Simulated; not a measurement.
# The g tensor of Li2MnO2, calculated

Aim: the g tensor that the resonance of Li2MnO2 should show and the anisotropy of its spins, with the hyperfine coupling at the magnetic ion.

Program: an electronic-structure code. Level of theory: DFT, PBE+U, plane-wave PAW, PAW set soft_2, collinear spin, scalar-relativistic. Results are calculated unless marked as measured.

### 1. Starting point

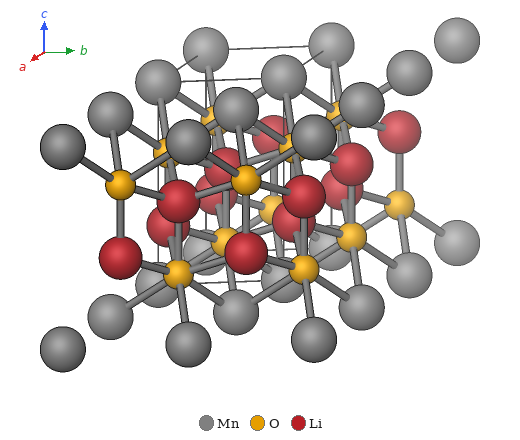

The cell as given, slightly off an axis (manganese grey, oxygen orange, lithium red). 3×2×1 cells are drawn. Bonds to atoms that aren't drawn are left out. Some periodic images of atoms are drawn too.

The structure is an entry of the Crystallography Open Database.

The primitive cell that is run holds one Mn ion, whose images are parallel to it.

### 2. Ground state and spin-orbit pass

One collinear run gives the spin density, also at the nuclei; a second pass then couples the two spin channels by spin-orbit coupling for several directions of the moment, which gives orbital moments and direction energies. U = 4 eV on Mn is meant to offset the tendency of semilocal functionals to spread the spin.

input.yaml

```yaml
crystal:
  lattice:
    - [3.195, 0.0, 0.0]
    - [-1.5975, 2.7669511651, 0.0]
    - [0.0, 0.0, 5.303]
  atoms:
    - { symbol: Mn, position: [0.0, 0.0, 0.0], spin: 5.0 }
    - { symbol: O, position: [0.6666666667, 0.3333333333, 0.751] }
    - { symbol: O, position: [0.3333333333, 0.6666666667, 0.249] }
    - { symbol: Li, position: [0.3333333333, 0.6666666667, 0.609] }
    - { symbol: Li, position: [0.6666666667, 0.3333333333, 0.391] }
magnetization:
  spin_polarized: true
kpoints:
  mp_grid: { grid: [6, 6, 4] }
scf:
  lower_state_search: "off"
  occupations: { method: fermi_dirac, width: 0.01 }
hamiltonian:
  xc: pbe
  hubbard: [{ species: Mn, l: d, u_eff: 4 }]
output:
  efg:
    contact_densities: true
    quadrupole_moments_barn: { Mn: 0.33, O: -0.02558, Li: -0.0401 }
  forces: true
  eigenstates:
    nscf_kmesh: { grid: [6, 6, 4] }
    top_band: c25
    magnetocrystalline_anisotropy:
      directions:
# [... lines on directions and stored grids left out ...]
```

Launch:

```console
$ dft run input.yaml --threads 2 --pin off --max-ram 5120MiB --backend cpu --events-out ev --progress --plain --runs-dir out
```

Numbers of over 12 decimals in the logs are rounded to 6 here.

What it wrote:

```text
[...]
Engine: dft, aarch64-unknown-linux-gnu
Pseudopotentials: kind: paw
Pseudopotential: Mn, paw, valence charge 15, recommended cutoff 420 eV (normal), Mn.paw
Pseudopotential: O, paw, valence charge 6, recommended cutoff 420 eV (normal), O.paw
Pseudopotential: Li, paw, valence charge 3, recommended cutoff 420 eV (normal), Li.paw
Functional definition: PBE
  parameter kappa = 0.804
  parameter beta = 0.066725
  exchange = pbe_x(kappa = kappa, mu = beta*pi^2/3)
  correlation = pbe_c(beta = beta)
Crystal: 5 atoms, lattice volume = 46.881 Å³
Basis set: ecut = 420 eV, 917 PW (Γ), exchange–correlation on 48×48×72 points (8 copies of the dense FFT grid, shifted against one another)
Bands: 24, of which v1, the nominal top of the filled ones, is band 17 counted from 1 (16 counted from 0)
Symmetry: 12 space group operations
Space group: P-3m1 (ITA 164), of the structure as read, at distance tolerance 3.6e-5 Å
Magnetic group: BNS 164.85 (UNI 1315), of the structure as read, at distance tolerance 3.6e-5 Å
k-points: 24 of 144
Non-local potential: Mn, projectors of the file, l = 0: 3, l = 1: 2, l = 2: 3, l = 3: 1
Non-local potential: O, projectors of the file, l = 0: 2, l = 1: 2, l = 2: 1
Non-local potential: Li, projectors of the file, l = 0: 3, l = 1: 2, l = 2: 1
PAW form: soft (Blöchl's): semilocal exchange-correlation on the pseudo side does not see the compensation charge
PAW one-centre angular grid: Mn, 590 points (default); XC on 64 Gauss nodes
PAW one-centre angular grid: O, 110 points (default); XC on 64 Gauss nodes
PAW one-centre angular grid: Li, 110 points (default); XC on 64 Gauss nodes
Initial density: superposition of atomic densities (chi_scale 0.1, normalization cell, long waves kept (reshape's long-wave potential 0.19 eV rms))
Starting moments: Σ|m| = 5 μB on 1 of 5 sites
Initial wavefunctions: pseudopotential atomic-orbital guess
Functional: x = pbe(κ = 0.804, μ = 0.219515), c = pbe(β = 0.066725)
SCF iter   1: F=—  HF=-5447.928794 eV  |F-HF|=—  |Δ(HF+E_count)|=         —  Δρ=9.09e-2 (↑9.09e-2 ↓7.93e-2)  dr2=9.73e0  dr2_m=1.69e-1  M=5.000 μB ∫|m|=5.000 μB  β_m=0.30  ethr=3.10e-3  ⟨swp⟩=4.9  Hψ=4405  notcnv=0
preconditioner: auto → Resta (q_TF=auto, 2.573 Å⁻¹)  ε∞=4.9  [insulator: Δε(μ)=1.003 eV  Ē_g=12.616 eV  σ=0.010 eV  W_gap=1.00  n_scr=22 (ndim 8)  ℏωp=24.9 eV  f_vac=0.000  D(μ)=0.00/eV (n_scr^D=0)  ε∞_Penn≈4.9]
spin=Collinear: Resta preconditioning applied to the charge; magnetization (m = ρ↑ − ρ↓) channel mixes plain (no charge-response kernel on spin).
SCF iter   2: F=—  HF=-5445.746956 eV  |F-HF|=—  |Δ(HF+E_count)|=    2.18e0  Δρ=3.92e-2 (↑3.92e-2 ↓2.37e-2)  dr2=1.49e0  dr2_m=4.22e-2  M=5.000 μB ∫|m|=5.000 μB  β_m=0.30  ethr=3.10e-3  ⟨swp⟩=2.8  Hψ=2738  notcnv=0  defer=100
Mixer restart at iter 2: flushing history
spin-set hold released at iteration 2 (the charge has settled, or the pull on large starting moments outlasts its swing): the magnetisation degrees of freedom join the quasi-Newton model from the next iteration; the mixer history was flushed
SCF iter   3: F=—  HF=-5445.460693 eV  |F-HF|=—  |Δ(HF+E_count)|=   2.86e-1  Δρ=2.10e-2 (↑2.10e-2 ↓1.58e-2)  dr2=5.81e-1  dr2_m=8.28e-3  M=5.000 μB ∫|m|=5.000 μB  β_m=0.51  ethr=3.10e-3  ⟨swp⟩=2.4  Hψ=1728  notcnv=0  defer=100
SCF iter   4: F=—  HF=-5445.342411 eV  |F-HF|=—  |Δ(HF+E_count)|=   1.18e-1  Δρ=6.66e-3 (↑5.42e-3 ↓6.66e-3)  dr2=5.46e-2  dr2_m=1.28e-3  M=5.000 μB ∫|m|=5.000 μB  β_m=0.62  ethr=1.76e-3  ⟨swp⟩=2.5  Hψ=1993  notcnv=0  defer=100
SCF iter   5: F=—  HF=-5445.358484 eV  |F-HF|=—  |Δ(HF+E_count)|=   1.61e-2  Δρ=3.21e-3 (↑3.21e-3 ↓2.29e-3)  dr2=1.21e-2  dr2_m=4.90e-4  M=5.000 μB ∫|m|=5.001 μB  β_m=0.70  ethr=1.65e-4  ⟨swp⟩=2.5  Hψ=2146  notcnv=0  defer=100
SCF iter   6: F=—  HF=-5445.361536 eV  |F-HF|=—  |Δ(HF+E_count)|=   3.05e-3  Δρ=1.23e-3 (↑1.23e-3 ↓9.60e-4)  dr2=1.40e-3  dr2_m=2.21e-5  M=5.000 μB ∫|m|=5.001 μB  β_m=0.73  ethr=3.66e-5  ⟨swp⟩=2.5  Hψ=1824  notcnv=0  defer=100
SCF iter   7: F=—  HF=-5445.362092 eV  |F-HF|=—  |Δ(HF+E_count)|=   5.56e-4  Δρ=4.23e-4 (↑4.23e-4 ↓2.34e-4)  dr2=1.37e-4  dr2_m=1.68e-5  M=5.000 μB ∫|m|=5.001 μB  β_m=0.87  ethr=4.25e-6  ⟨swp⟩=2.4  Hψ=1748  notcnv=0  defer=100
SCF iter   8: F=—  HF=-5445.362248 eV  |F-HF|=—  |Δ(HF+E_count)|=   1.56e-4  Δρ=7.46e-5 (↑7.46e-5 ↓4.74e-5)  dr2=5.65e-6  dr2_m=6.57e-7  M=5.000 μB ∫|m|=5.001 μB  β_m=0.93  ethr=4.14e-7  ⟨swp⟩=2.0  Hψ=1801  notcnv=0  defer=100
SCF iter   9: F=—  HF=-5445.362248 eV  |F-HF|=—  |Δ(HF+E_count)|=   1.56e-7  Δρ=1.40e-5 (↑1.40e-5 ↓1.15e-5)  dr2=3.24e-7  dr2_m=2.00e-8  M=5.000 μB ∫|m|=5.001 μB  β_m=0.96  ethr=1.71e-8  ⟨swp⟩=2.1  Hψ=1563  notcnv=0  defer=100
iter 10 met the thresholds in force, and the SCF goes on: an eigenvalue changes by 0.07 meV, over its tolerance of 0.06 meV (output.eigenvalues, Limitations)
SCF iter  10: F=-5445.362248 eV  HF=-5445.362248 eV  |F-HF|=1.47e-8  |Δ(HF+E_count)|=   3.25e-7  Δρ=3.98e-6 (↑2.98e-6 ↓3.98e-6)  dr2=1.66e-8  dr2_m=1.19e-9  M=5.000 μB ∫|m|=5.001 μB  β_m=0.98  ethr=3.03e-10  ⟨swp⟩=12.1  Hψ=7466  notcnv=0
SCF iter  11: F=-5445.362248 eV  HF=-5445.362248 eV  |F-HF|=2.00e-11  |Δ(HF+E_count)|=   1.82e-8  Δρ=8.08e-7 (↑8.08e-7 ↓4.10e-7)  dr2=4.74e-10  dr2_m=5.61e-11  M=5.000 μB ∫|m|=5.001 μB  ethr=5.03e-11  ⟨swp⟩=4.2  Hψ=5146  notcnv=0
SCF 1 converged in 11 iterations: F = -5445.362248 eV  dr2 = 4.74e-10
  greatest PAW one-centre occupation: 1.004 electrons in one spin orbital (limit 2), on the Mn atom at site 0 (counted from 0), in its partial waves of l = 1
NSCF: frozen V_eff on 24 k-points
Magnetocrystalline anisotropy: 0 of 24 k-points coupled
Magnetocrystalline anisotropy: 24 of 24 k-points coupled
SCF converged after 11 iterations
an eigenvalue changed by more than its tolerance at an iteration that met the thresholds in force, so the SCF went on 1 time: the last check found none over its tolerance
Magnetization: 5.0000 μB (19.0000 up, 14.0000 down)
Absolute magnetization: 5.0008 μB (∫|ρ↑−ρ↓|, with the PAW one-centre terms)
Spin contamination: 0.0055 ħ² per cell (⟨S²⟩ above its minimum at these occupations)
Per-site moments (μB) at R_I (Å): [(4.304736, 0.935771), (0.080293, 0.787495), (0.080293, 0.7874955), (0.00407379, 0.7874955), (0.00407379, 0.787495)]
Free energy (F): -5445.362248 eV
Harris-Foulkes:  -5445.362248 eV  (|F-HF|=2.00e-11)
Internal energy: -5445.362248 eV  (E = F + TS)
E sigma→0 (E₀):  -5445.362248 eV
Fermi energy:    8.919235 eV
[...]
--- Forces (eV/Å), atoms counted from 1 ---
  atom   1  Mn     0.00000000     0.00000000     0.00000000
  atom   2  O      0.00000000     0.00000000    -0.19989984
  atom   3  O      0.00000000    -0.00000000     0.19989984
  atom   4  Li    -0.00000000     0.00000000     0.85625674
  atom   5  Li     0.00000000    -0.00000000    -0.85625674
  max |Σ_I F_I| component: 2.71e-31 eV/Å
--- PAW observables at the nuclei: V_zz in 10²¹ V/m², potentials from the cell's mean, atoms counted from 1 ---
  atom   1  Mn V_zz =    -0.317687   η = 0.0000   by run symmetry: allowed   C_q = -2.5349 MHz
            electrostatic potential = -3027.534374 V   contact ρ = 87779.112737 e/Å³   contact ρ_s (e/Å³): all electrons -4.040013, valence +5.650344
  atom   2  O  V_zz =    +0.158316   η = 0.0000   by run symmetry: allowed   C_q = -0.0979 MHz
            electrostatic potential = -622.789403 V   contact ρ = 2156.292573 e/Å³   contact ρ_s (e/Å³): all electrons +1.096389, valence +1.204000
  atom   3  O  V_zz =    +0.158316   η = 0.0000   by run symmetry: allowed   C_q = -0.0979 MHz
            electrostatic potential = -622.789403 V   contact ρ = 2156.292573 e/Å³   contact ρ_s (e/Å³): all electrons +1.096389, valence +1.204000
  atom   4  Li V_zz =    -0.084113   η = 0.0000   by run symmetry: allowed   C_q = +0.0816 MHz
            electrostatic potential = -170.776114 V   contact ρ = 94.754306 e/Å³   contact ρ_s (e/Å³): all electrons +0.035608, valence +0.035828
  atom   5  Li V_zz =    -0.084113   η = 0.0000   by run symmetry: allowed   C_q = +0.0816 MHz
            electrostatic potential = -170.776114 V   contact ρ = 94.754306 e/Å³   contact ρ_s (e/Å³): all electrons +0.035608, valence +0.035828
--- Band table (eV; the first three rows and the last of 48) ---
[...]
Occupation matrices written to <dir>
```

Wall time 43 s (2 threads of Arm Neoverse V1, shared host); peak memory 0.39 GiB; 84 s of CPU time.

The cell carries 5.00 μB, S = 5/2 on each ion. Mn (atom 1) has 6 O at 2.27 Å round it and 4.30 μB in its sphere.

The spin-orbit pass, by direction of the magnetisation (its table summed over the atoms):

```csv
direction,energy (meV),orbital moment (μB),on atom 1 (μB)
[1 0 0],0.0000,0.0002,0.0001
[0 1 0],0.0000,0.0002,0.0001
[0 0 1],-0.0019,0.0002,0.0001
[1 1 0],0.0000,0.0002,0.0001
[1 0 1],-0.0009,0.0002,0.0001
[0 1 1],-0.0008,0.0002,0.0001
[1 1 1],-0.0006,0.0002,0.0001
```

With g(n) = 2.0023 + L(n)/S, L and S summed over the cell's ions (S = 5/2), fitted to a symmetric tensor and averaged over the point group, the principal values are:

g = 2.0024, isotropic.

The direction energies per ion, fitted to a tensor and divided by S(S − 1/2), give D = -90 MHz.

Isotropic hyperfine couplings from the spin density at the nuclei:

```csv
atom,nucleus,atoms with this value,A_iso (MHz)
1,⁵⁵Mn,1,-132.2
2,¹⁷O,2,-19.7
4,⁷Li,2,1.8
```

The ion's own value rests on core polarisation and comes out too small in this program at this level.

### 3. The ladder

No level is known beforehand to be right for these quantities, so the functional, U, numerical settings and the positions are varied. All functionals run on PAW datasets made for PBE.

Times are on 2 threads of Arm Neoverse V1, shared host.

```csv
run,mesh,time,moment (μB),g₁,g₂,g₃,D (MHz),A_iso ⁵⁵Mn (MHz),A_iso ¹⁷O (MHz)
PBE+U Mn 4 eV,6×6×4,43 s,5.00,2.0024,2.0024,2.0024,-89.6,-132.2,-19.7
PBE,6×6×4,43 s,5.00,2.0029,2.0030,2.0030,-520,-135.0,-24.1
r2SCAN,6×6×4,21 s,5.00,2.0024,2.0024,2.0025,-159,-121.4,-25.7
"PBE+U Mn 4 eV, relaxed positions",6×6×4,42 s,5.00,2.0024,2.0024,2.0025,-98.3,-129.0,-19.6
"PBE+U Mn 4 eV, cutoff 750 eV",6×6×4,48 s,5.00,2.0023,2.0024,2.0024,-89.6,-132.1,-19.7
PBEsol+U Mn 4 eV,6×6×4,42 s,5.00,2.0024,2.0024,2.0024,-111,-136.6,-18.9
```

### 4. A poor choice and what it does

One setting is now spoilt on purpose, to see whether the program objects and how far the results move.

Changes to input.yaml since step 2:

```diff
@@ -19,4 +19,3 @@
 hamiltonian:
-  xc: pbe
-  hubbard: [{ species: Mn, l: d, u_eff: 4 }]
+  xc: hse06
 output:
```

What it wrote:

```text
Error: output.eigenstates.magnetocrystalline_anisotropy with hamiltonian.xc: <hybrid> — how exact exchange answers the magnetisation across the run's that the coupling raises is not made; drop magnetocrystalline_anisotropy, or use a semilocal functional
```

It took 0.03 s on 2 threads; peak memory 0.032 GiB.

The program refused the input. The fault: the pass isn't served under hybrids. The fix: run the pass with a semilocal functional, with U if needed.

### 5. What came out

```yaml
spin: S = 5/2 on Mn (as for Mn²⁺ high-spin d⁵), 6 O at 2.27 Å
g: 2.0024 (mean; the three values lie within 0.0002)
d: -90 MHz
a_iso_on_mn_atom_1: -132.2 MHz (⁵⁵Mn)
a_iso_on_o_atom_2: -19.7 MHz (¹⁷O)
a_iso_on_li_atom_4: 1.8 MHz (⁷Li), unsettled: 1.5 to 2.6 over the runs
```

In words: As a paramagnet of local spins, Li2MnO2 has S = 5/2 on each ion and g = 2.0024 (mean; the three values lie within 0.0002), with D = -90 MHz (PBE+U Mn 4 eV); the run puts the contact coupling on Mn at -132 MHz. The shift from the free-electron value is small, as for a half-filled shell without orbital momentum. D < 0: the spin prefers the main axis. The mean g shift is +0.001 at U = 0 eV and +0.000 at U = 4 eV. The run with cutoff 750 eV moves g by less than 0.0001. Over the levels the principal g values move by up to 0.0006. Over the levels whose D holds up it spans -520 MHz to -90 MHz. Relaxing the positions moves the mean g by +0.0001 and D from -89.6 to -98.3 MHz. Forces of up to 0.9 eV/Å remain on the given positions, so the site's shape, and with it g and the couplings, may be off. Orbital moments are counted in the atomic spheres alone. The contact coupling of a d ion comes from core polarisation, which the runs underestimate, at times by more than half, by the functional and perhaps by the program's treatment of the core; the orbital part of the hyperfine coupling isn't included. The parallel pattern is a device, not a claim about the crystal's order. In it the couplings also hold the fields sent by neighbouring ions, which cancel in part in other patterns, so they aren't those of a dilute ion. In a concentrated magnet the direction energies also hold anisotropic exchange, and the dipolar anisotropy, which can be as large as this, is left out, so the crystal's easy axis can differ.

[Logs are printed without paths, hosts, clocks, repeated set-up lines and the standing remarks that a program may print on its own settings, such as how far it seeks lower states.]

[Hosts, paths, dates, database ids (printed as entryN), source tags and the programs' standing remarks are cut or masked in the printed files.]

[A later check with an all-electron program, on Mn²⁺ in one crystal, gave about the same coupling, so for Mn the shortfall against experiment is probably not the program's treatment of the core; other ions were not checked so.]
